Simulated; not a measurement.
**Ga16NO22 (charge +1): geometry relaxation (part 2 of 2)**

The same run, continued: Ga16NO22 (defect cell, 39 atoms in the cell, total charge +1); DFT PBE, scalar-relativistic, plane waves, PAW, PAW set soft_1, no spin polarisation; cutoff 420 eV, 1×2×3 k-mesh, Gaussian smearing of 0.05 eV. The structure derives from a Materials Project entry. It belongs to a series of runs on one base structure; here: end point A relaxed.

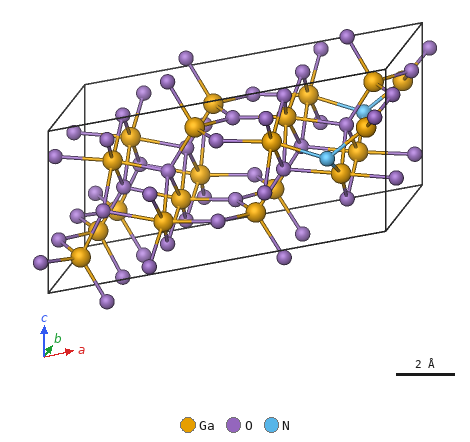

Fig. 1: The geometry at step 5 of the log (ball-and-stick view of the cell of the calculation, seen slightly off an axis; bonded neighbours outside the cell are drawn too).

Output, continued
```
--- Relaxed structure (9 steps of the walk, 9 accepted, 0 SCFs on fresh bases) ---
  F+E_penalty+E_count = -73417.21672242 eV   max|allowed force component| = 1.629e-2 eV/Å
  atoms:
    - { symbol: Ga, position: [0.16263014204925, 0.25315775601547413, 0.686050009856722] }
    - { symbol: Ga, position: [0.8385716938904266, 0.26813136562755413, 0.3420041776208309] }
    - { symbol: Ga, position: [0.5872852081894858, 0.251152213039705, 0.20425993288561403] }
    - { symbol: Ga, position: [0.40767886026568095, 0.24650595801838016, 0.7960924420951309] }
    - { symbol: O, position: [0.9953543940019726, 0.24577257083933038, 0.773072836915555] }
    - { symbol: O, position: [0.004699663377576258, 0.24720904168431126, 0.2607728145105601] }
    - { symbol: O, position: [0.669912180337004, 0.2580520372887347, 0.4354802394553055] }
    - { symbol: O, position: [0.32735178442627677, 0.2485023499837203, 0.5577705927495031] }
    - { symbol: O, position: [0.32737601877157113, 0.24738061716492418, 0.10894096228651258] }
    - { symbol: O, position: [0.6705706205280896, 0.24855412610598415, 0.8937053974495978] }
    - { symbol: Ga, position: [0.6620633317770078, -0.00023449227346243536, 0.6836224176451727] }
    - { symbol: Ga, position: [0.3406730084694832, -0.00024081645369353026, 0.3129715926106792] }
    - { symbol: Ga, position: [0.09690335116455208, -0.00016563242554439988, 0.18445535547221473] }
    - { symbol: Ga, position: [0.9479576446611181, -0.0002851670137374453, 0.6504328827420627] }
    - { symbol: O, position: [0.4978682261742956, -0.00019970686615867694, 0.7463607617482951] }
    - { symbol: O, position: [0.5020248450192505, -0.0002220812472201445, 0.2534356468607445] }
    - { symbol: O, position: [0.16253433989840044, -0.0002196507521579888, 0.4458505545773182] }
    - { symbol: N, position: [0.8274062875774177, -0.00024742161438945956, 0.5125708952642097] }
    - { symbol: O, position: [0.1746167230616357, -0.0002114121820810295, 0.8810775428904618] }
    - { symbol: Ga, position: [0.16265025634674707, 0.746389256373158, 0.6860906876851331] }
    - { symbol: Ga, position: [0.8385330087147179, 0.731414580234492, 0.34199091502489376] }
    - { symbol: Ga, position: [0.5872561284477679, 0.748375136010426, 0.20425566050336094] }
    - { symbol: Ga, position: [0.40770358794437567, 0.7530722995215647, 0.7960764747205555] }
    - { symbol: O, position: [0.9953708286264451, 0.7537202529504268, 0.7731374000294962] }
    - { symbol: O, position: [0.004676866101998609, 0.7524679445977022, 0.2608201800999809] }
    - { symbol: O, position: [0.6699090857801497, 0.7414884599621664, 0.4354520309496768] }
    - { symbol: O, position: [0.32736018839754283, 0.7510673551562091, 0.5577806465022819] }
    - { symbol: O, position: [0.32738119069484556, 0.7521541987937537, 0.10892452009843068] }
    - { symbol: O, position: [0.6705359728331709, 0.7509580726414747, 0.8936951402816338] }
    - { symbol: Ga, position: [0.6523384450282901, 0.49973423688196894, 0.6963895727504618] }
    - { symbol: Ga, position: [0.33980474754039613, 0.4997548373785075, 0.30876912316738264] }
    - { symbol: Ga, position: [0.09291712215182403, 0.49985403670470807, 0.20605386528583403] }
    - { symbol: Ga, position: [0.9099567127048283, 0.49974803837107185, 0.8114854286056071] }
    - { symbol: O, position: [0.49277150036685874, 0.499773690938384, 0.7495710781095027] }
    - { symbol: O, position: [0.5001460944788404, 0.4997468736064328, 0.24763642777032313] }
    - { symbol: O, position: [0.1708259126186202, 0.49981818857344096, 0.4443319903926125] }
    - { symbol: O, position: [0.8280328335691791, 0.4997691719350754, 0.5797788506355339] }
    - { symbol: O, position: [0.8338605149325776, 0.49975752766660253, 0.12276652229681986] }
    - { symbol: O, position: [0.1676566790803302, 0.49978188676275986, 0.893573329453988] }
```

Trajectory as extended XYZ (Å, eV, eV/Å), 5 of the 9 frames kept, from step=1 to step=9
```
39
Lattice="-12.2805 0.0000 0.0000 0.0000 -6.0951 0.0000 -1.3841 0.0000 5.6503" Properties=species:S:1:pos:R:3:forces:R:3 step=1 energy=-73414.25902
Ga   -2.8820   -1.5797    3.8499   -1.7801   1.0482   0.3043
Ga  -10.7565   -1.5058    1.7400   -0.7115  -1.2027   2.2853
Ga   -7.5344   -1.5935    1.1986    0.0519   1.8586  -1.1280
Ga   -6.1281   -1.5042    4.4546    0.3387   0.5450   0.6424
O   -13.3415   -1.5253    4.1781    1.8321   0.1801   0.8844
O    -0.4185   -1.5401    1.4727    0.7566  -0.0116  -0.2790
O    -8.8683   -1.4897    2.4552   -0.2243  -0.1460  -0.6240
O    -4.7604   -1.5373    3.1772   -0.5185   0.0620  -0.0021
O    -4.3049   -1.4820    0.6399    0.2646  -1.2405  -1.2011
O    -9.3613   -1.5239    5.0106   -0.5160   0.1305   1.0866
Ga   -9.0595   -0.0062    3.8856   -0.1031   0.7532   0.0074
Ga   -4.6582   -0.0424    1.7491    0.2003   0.5315   0.9089
Ga   -1.3998   -0.0226    1.1581   -0.4129   0.5788  -0.4093
Ga  -12.3364   -0.0002    4.4999   -0.0673   0.2969  -2.3394
O    -7.1395    0.0603    4.2058   -0.2023  -0.9274  -0.3151
O    -6.5499   -0.0004    1.4024   -0.3510  -0.8895   0.3221
O    -2.7370   -0.0285    2.4293    0.3122   0.3018   0.5396
N   -10.9494   -0.0276    3.1456    0.5374   0.0710  -0.7020
O    -3.2604   -0.0227    5.0334    0.4295   0.3356  -0.2526
Ga   -2.8574   -4.5566    3.8278   -1.3533  -0.9255   0.6086
Ga  -10.7816   -4.5790    1.8247   -0.2736   1.1677   1.8888
Ga   -7.4903   -4.5835    1.1535   -0.2038   0.6470   0.4309
Ga   -6.1307   -4.5433    4.4768    0.7512  -0.1342   0.4982
O   -13.2410   -4.5076    4.1660    0.2724  -0.7352   0.6662
O    -0.3609   -4.5468    1.4565   -0.3475  -0.8097  -0.5265
O    -8.9205   -4.5491    2.4415    0.8407  -0.1395  -0.8249
O    -4.7872   -4.5965    3.1811   -0.0302   0.0704  -0.0661
O    -4.3301   -4.6237    0.6530    0.3100   0.8047  -0.9057
O    -9.3688   -4.5164    5.0548   -0.5834  -0.4554  -0.4537
Ga   -9.0357   -3.0080    3.8476    0.2494  -0.5956   0.3685
Ga   -4.6012   -3.0778    1.7668   -0.6807   0.2181  -0.0577
Ga   -1.4206   -3.0631    1.1934   -0.3732   0.0831  -1.5077
Ga  -12.2171   -2.9957    4.4874   -0.2732  -0.1165  -0.3236
O    -7.1069   -3.0297    4.2064   -0.6748   0.2276  -0.3282
O    -6.5404   -3.0109    1.4257    0.8635  -1.6926   0.4335
O    -2.7649   -3.0586    2.4927    0.9832  -0.1576  -0.6342
O   -10.9192   -3.0519    3.1999    0.1174   0.2723  -0.6538
O   -10.3984   -3.0492    0.6043    0.1380   0.3490   0.2938
O    -3.3310   -3.0544    4.9994    0.4325  -0.3535   1.3646
39
Lattice="-12.2805 0.0000 0.0000 0.0000 -6.0951 0.0000 -1.3841 0.0000 5.6503" Properties=species:S:1:pos:R:3:forces:R:3 step=3 energy=-73416.81302
Ga   -2.9538   -1.5364    3.8783   -0.2185   0.0905  -0.0453
Ga  -10.7982   -1.6073    1.9382   -0.0582  -0.1027   0.2487
Ga   -7.4911   -1.5580    1.1646   -0.2732   0.2136  -0.2144
Ga   -6.1240   -1.5070    4.4757   -0.0042   0.0681   0.0762
O   -13.3123   -1.5243    4.2672    0.6236   0.3153   0.3150
O    -0.3865   -1.5310    1.4165   -0.0108   0.0505  -0.0500
O    -8.8628   -1.5355    2.4293    0.0755  -0.0766   0.0255
O    -4.7919   -1.5239    3.1572   -0.0474   0.0073  -0.0111
O    -4.2420   -1.5205    0.6047    0.1485  -0.1592  -0.1670
O    -9.4382   -1.5094    5.0454   -0.1350  -0.0398   0.1172
Ga   -9.0389   -0.0004    3.8680   -0.1616   0.1418  -0.1326
Ga   -4.6213   -0.0177    1.7363   -0.0365   0.1497   0.2207
Ga   -1.4234   -0.0069    1.1338    0.1950   0.0873  -0.0960
Ga  -12.3412    0.0114    4.1130   -0.8104  -0.0110  -0.8352
O    -7.1380    0.0171    4.1890   -0.0064  -0.1112   0.0182
O    -6.5339   -0.0173    1.4364    0.2172  -0.0971   0.0612
O    -2.7032    0.0032    2.4784    0.0184  -0.0150   0.1190
N   -10.8810   -0.0034    3.0282    0.3104   0.0717  -0.4401
O    -3.2816    0.0031    5.0259   -0.0787  -0.0277  -0.1246
Ga   -2.9520   -4.5715    3.8645   -0.1395   0.0122   0.0431
Ga  -10.7953   -4.4713    1.9626    0.0177   0.1303   0.0466
Ga   -7.4774   -4.5853    1.1459   -0.3914   0.2400   0.0727
Ga   -6.1241   -4.5630    4.4757    0.0423  -0.0089   0.0625
O   -13.2882   -4.5381    4.2536    0.3757  -0.3707   0.2811
O    -0.3546   -4.5742    1.3924   -0.2145  -0.1657  -0.0549
O    -8.8733   -4.5318    2.4157    0.2688  -0.0474   0.0173
O    -4.7990   -4.5793    3.1544   -0.0011  -0.0131  -0.0030
O    -4.2553   -4.5814    0.6071    0.1778  -0.0207  -0.1851
O    -9.4595   -4.5677    5.0484   -0.0637  -0.0970  -0.1402
Ga   -9.0123   -3.0362    3.9065    0.3667  -0.0680   0.1873
Ga   -4.6037   -3.0640    1.7513   -0.0959   0.1437  -0.0018
Ga   -1.4166   -3.0616    1.1301    0.0207   0.0675   0.0514
Ga  -12.2651   -3.0262    4.5622   -0.3172  -0.0312   0.5070
O    -7.1242   -3.0345    4.2006   -0.0290  -0.0309  -0.0086
O    -6.5093   -3.0578    1.4288    0.2943  -0.2038   0.0685
O    -2.7094   -3.0554    2.4822    0.0833   0.0065  -0.0297
O   -10.9400   -3.0343    3.2728   -0.1484   0.0029  -0.0835
O   -10.3879   -3.0222    0.6747   -0.1390  -0.0725   0.1276
O    -3.3392   -3.0538    5.0296    0.1445  -0.0280  -0.0428
39
Lattice="-12.2805 0.0000 0.0000 0.0000 -6.0951 0.0000 -1.3841 0.0000 5.6503" Properties=species:S:1:pos:R:3:forces:R:3 step=5 energy=-73417.18366
Ga   -2.9556   -1.5357    3.8657    0.2286   0.0261   0.0932
Ga  -10.7706   -1.6436    1.9261   -0.1509   0.1731   0.1006
Ga   -7.5035   -1.5227    1.1423   -0.0625  -0.0530  -0.0346
Ga   -6.1058   -1.5136    4.4999   -0.0519   0.0730  -0.0119
O   -13.2816   -1.4974    4.3805   -0.1038   0.0311  -0.0706
O    -0.4104   -1.5077    1.4477   -0.0141  -0.0385   0.0675
O    -8.8281   -1.5766    2.4655    0.0618   0.0070  -0.1084
O    -4.8048   -1.5161    3.1419    0.0300  -0.0161   0.0228
O    -4.1668   -1.5053    0.6148   -0.0121   0.0031   0.0312
O    -9.4911   -1.5155    5.0383    0.0747  -0.0325   0.0910
Ga   -9.0808   -0.0002    3.8533    0.0747   0.0085   0.1215
Ga   -4.6344    0.0075    1.7644    0.1597  -0.0532   0.0055
Ga   -1.4393    0.0053    1.0479    0.0591  -0.0065   0.1077
Ga  -12.4883    0.0006    3.7462   -0.2933  -0.0094  -0.0243
O    -7.1534   -0.0089    4.2397    0.0580   0.0306  -0.0518
O    -6.5306    0.0105    1.4243    0.0496  -0.0142   0.0516
O    -2.6196   -0.0013    2.5176   -0.0971   0.0228  -0.0534
N   -10.8667    0.0008    2.9056    0.1918  -0.0205  -0.3272
O    -3.3612    0.0010    4.9784   -0.0533   0.0030   0.0318
Ga   -2.9564   -4.5547    3.8713    0.2207  -0.0444   0.0449
Ga  -10.7734   -4.4507    1.9310   -0.1464  -0.1471   0.0626
Ga   -7.5060   -4.5500    1.1506   -0.0766  -0.0007  -0.0925
Ga   -6.1055   -4.6002    4.5045   -0.0672  -0.0428  -0.0313
O   -13.2849   -4.6006    4.3870   -0.0795  -0.0209  -0.0710
O    -0.4150   -4.5775    1.4586   -0.0244   0.0363   0.0411
O    -8.8287   -4.5188    2.4754    0.0720   0.0200  -0.1501
O    -4.8041   -4.5833    3.1465    0.0294   0.0672   0.0035
O    -4.1647   -4.5798    0.6187   -0.0127  -0.0070   0.0082
O    -9.4921   -4.5799    5.0438    0.0822   0.0441   0.0939
Ga   -8.9627   -3.0485    3.9291   -0.2131  -0.0093   0.0847
Ga   -4.6016   -3.0403    1.7397   -0.0203  -0.0253   0.0441
Ga   -1.4361   -3.0408    1.1607    0.1694  -0.0262   0.0032
Ga  -12.2980   -3.0491    4.5908   -0.0201   0.0041  -0.1054
O    -7.0867   -3.0563    4.2445    0.0392   0.0122  -0.0504
O    -6.4873   -3.0380    1.3747    0.0076   0.0009   0.0795
O    -2.7036   -3.0459    2.5251   -0.1141  -0.0021  -0.1601
O   -10.9869   -3.0459    3.2680    0.1421  -0.0011  -0.0493
O   -10.3784   -3.0498    0.6846   -0.0182  -0.0001   0.2247
O    -3.2851   -3.0449    5.0407   -0.1180   0.0078  -0.0223
39
Lattice="-12.2805 0.0000 0.0000 0.0000 -6.0951 0.0000 -1.3841 0.0000 5.6503" Properties=species:S:1:pos:R:3:forces:R:3 step=7 energy=-73417.21469
Ga   -2.9444   -1.5425    3.8761   -0.0101   0.0105  -0.0276
Ga  -10.7739   -1.6335    1.9319    0.0109  -0.0590  -0.0133
Ga   -7.4961   -1.5307    1.1511    0.0006   0.0059   0.0571
Ga   -6.1058   -1.5037    4.5000    0.0219   0.0111   0.0110
O   -13.2953   -1.4955    4.3711    0.0458   0.0127  -0.0081
O    -0.4233   -1.5087    1.4753    0.0363  -0.0136   0.0033
O    -8.8286   -1.5729    2.4615    0.0024  -0.0020  -0.0034
O    -4.7898   -1.5143    3.1522   -0.0237   0.0019   0.0001
O    -4.1685   -1.5077    0.6180   -0.0220   0.0037  -0.0104
O    -9.4725   -1.5163    5.0492   -0.0010   0.0307  -0.0428
Ga   -9.0728    0.0008    3.8565    0.0046  -0.0026   0.0245
Ga   -4.6193    0.0024    1.7686    0.0431  -0.0053   0.0032
Ga   -1.4410    0.0007    1.0399   -0.0621  -0.0025  -0.0084
Ga  -12.5439    0.0029    3.6656   -0.0568  -0.0019   0.0411
O    -7.1430    0.0007    4.2201   -0.0313   0.0021  -0.0009
O    -6.5179    0.0018    1.4333   -0.0013   0.0063  -0.0096
O    -2.6070    0.0016    2.5194   -0.0136  -0.0045   0.0091
N   -10.8698    0.0014    2.8903   -0.0143   0.0017   0.0646
O    -3.3619    0.0016    4.9770   -0.0170  -0.0022   0.0108
Ga   -2.9447   -4.5489    3.8767   -0.0102  -0.0162  -0.0307
Ga  -10.7732   -4.4593    1.9311    0.0084   0.0599  -0.0075
Ga   -7.4966   -4.5601    1.1508    0.0039  -0.0337   0.0552
Ga   -6.1051   -4.5903    4.4997    0.0177  -0.0051   0.0149
O   -13.2967   -4.5957    4.3727    0.0609  -0.0079  -0.0090
O    -0.4242   -4.5850    1.4767    0.0476   0.0162   0.0056
O    -8.8279   -4.5200    2.4616   -0.0098   0.0042  -0.0006
O    -4.7890   -4.5787    3.1521   -0.0345   0.0030   0.0039
O    -4.1679   -4.5832    0.6180   -0.0250  -0.0069  -0.0166
O    -9.4725   -4.5778    5.0490   -0.0037  -0.0222  -0.0431
Ga   -8.9731   -3.0468    3.9396   -0.0001   0.0005  -0.0605
Ga   -4.6028   -3.0452    1.7482    0.0343  -0.0057  -0.0123
Ga   -1.4326   -3.0468    1.1617    0.0261   0.0021   0.0201
Ga  -12.3024   -3.0455    4.5847    0.0503  -0.0043   0.0327
O    -7.0846   -3.0469    4.2346   -0.0311  -0.0035   0.0077
O    -6.4866   -3.0465    1.4019    0.0095   0.0197  -0.0119
O    -2.7126   -3.0466    2.5099   -0.0233   0.0082   0.0412
O   -10.9731   -3.0463    3.2743   -0.0187  -0.0048   0.0437
O   -10.4113   -3.0463    0.6975   -0.0175  -0.0005  -0.1126
O    -3.2985   -3.0459    5.0476    0.0026   0.0043  -0.0205
39
Lattice="-12.2805 0.0000 0.0000 0.0000 -6.0951 0.0000 -1.3841 0.0000 5.6503" Properties=species:S:1:pos:R:3:forces:R:3 step=9 energy=-73417.21672
Ga   -2.9468   -1.5430    3.8764    0.0025   0.0007  -0.0021
Ga  -10.7714   -1.6343    1.9324   -0.0055   0.0052  -0.0077
Ga   -7.4949   -1.5308    1.1541   -0.0086  -0.0008  -0.0027
Ga   -6.1084   -1.5025    4.4982   -0.0008  -0.0037   0.0033
O   -13.2935   -1.4980    4.3681   -0.0068  -0.0009   0.0014
O    -0.4187   -1.5068    1.4735   -0.0128  -0.0088  -0.0011
O    -8.8296   -1.5729    2.4606    0.0032  -0.0043  -0.0041
O    -4.7921   -1.5147    3.1516   -0.0015  -0.0028   0.0016
O    -4.1711   -1.5078    0.6156   -0.0016   0.0036  -0.0009
O    -9.4719   -1.5150    5.0497   -0.0022   0.0006  -0.0052
Ga   -9.0767    0.0014    3.8627    0.0037   0.0003   0.0054
Ga   -4.6168    0.0015    1.7684    0.0076  -0.0006   0.0015
Ga   -1.4453    0.0010    1.0422    0.0090   0.0004   0.0074
Ga  -12.5417    0.0017    3.6752    0.0050   0.0002  -0.0039
O    -7.1471    0.0012    4.2172    0.0023   0.0002   0.0024
O    -6.5159    0.0014    1.4320    0.0010   0.0002   0.0001
O    -2.6131    0.0013    2.5192    0.0015  -0.0003  -0.0040
N   -10.8704    0.0015    2.8962    0.0108  -0.0026   0.0163
O    -3.3639    0.0013    4.9784    0.0014  -0.0001  -0.0030
Ga   -2.9471   -4.5493    3.8767    0.0035  -0.0022  -0.0032
Ga  -10.7709   -4.4581    1.9324   -0.0071  -0.0034  -0.0089
Ga   -7.4945   -4.5614    1.1541   -0.0106   0.0011  -0.0025
Ga   -6.1087   -4.5901    4.4981   -0.0002   0.0043   0.0044
O   -13.2937   -4.5940    4.3685   -0.0046   0.0013   0.0009
O    -0.4184   -4.5864    1.4737   -0.0144   0.0098  -0.0017
O    -8.8295   -4.5195    2.4605    0.0053   0.0045  -0.0042
O    -4.7922   -4.5779    3.1517   -0.0023   0.0032   0.0007
O    -4.1712   -4.5845    0.6155   -0.0027  -0.0031  -0.0005
O    -9.4715   -4.5772    5.0497   -0.0030  -0.0004  -0.0057
Ga   -8.9749   -3.0459    3.9348    0.0118  -0.0016   0.0121
Ga   -4.6003   -3.0461    1.7447    0.0051  -0.0012  -0.0010
Ga   -1.4263   -3.0467    1.1643    0.0086   0.0006   0.0042
Ga  -12.2979   -3.0460    4.5852   -0.0012  -0.0005  -0.0003
O    -7.0890   -3.0462    4.2353    0.0095   0.0001  -0.0015
O    -6.4848   -3.0460    1.3992    0.0022  -0.0005   0.0076
O    -2.7128   -3.0465    2.5106    0.0028   0.0015  -0.0028
O   -10.9711   -3.0462    3.2760   -0.0027  -0.0006  -0.0082
O   -10.4101   -3.0461    0.6937   -0.0065  -0.0003   0.0065
O    -3.2957   -3.0462    5.0490   -0.0015   0.0011  -0.0003
```

Results in brief

| quantity | value |
| --- | --- |
| outcome | converged |
| electrons treated | 344 |
| free energy | −73417.2167 eV |
| Fermi energy | 8.986 eV |
| final volume | 422.94 Å³ |
| largest force (length of the vector) at the end | 0.020 eV/Å |
| wall time | 1.7 min (CPU time 4.9 min) |
| peak memory | 1.6 GiB |

Remarks

The cell is charged and computed with a neutralising background, so its energy and pressure depend on the cell and aren't those of a real crystal. The k-point mesh may be coarse for a cell of this size, so the results may not be converged.

Hardware: 4 threads of Arm Neoverse V2. The host was shared with other jobs. The program was a development build.
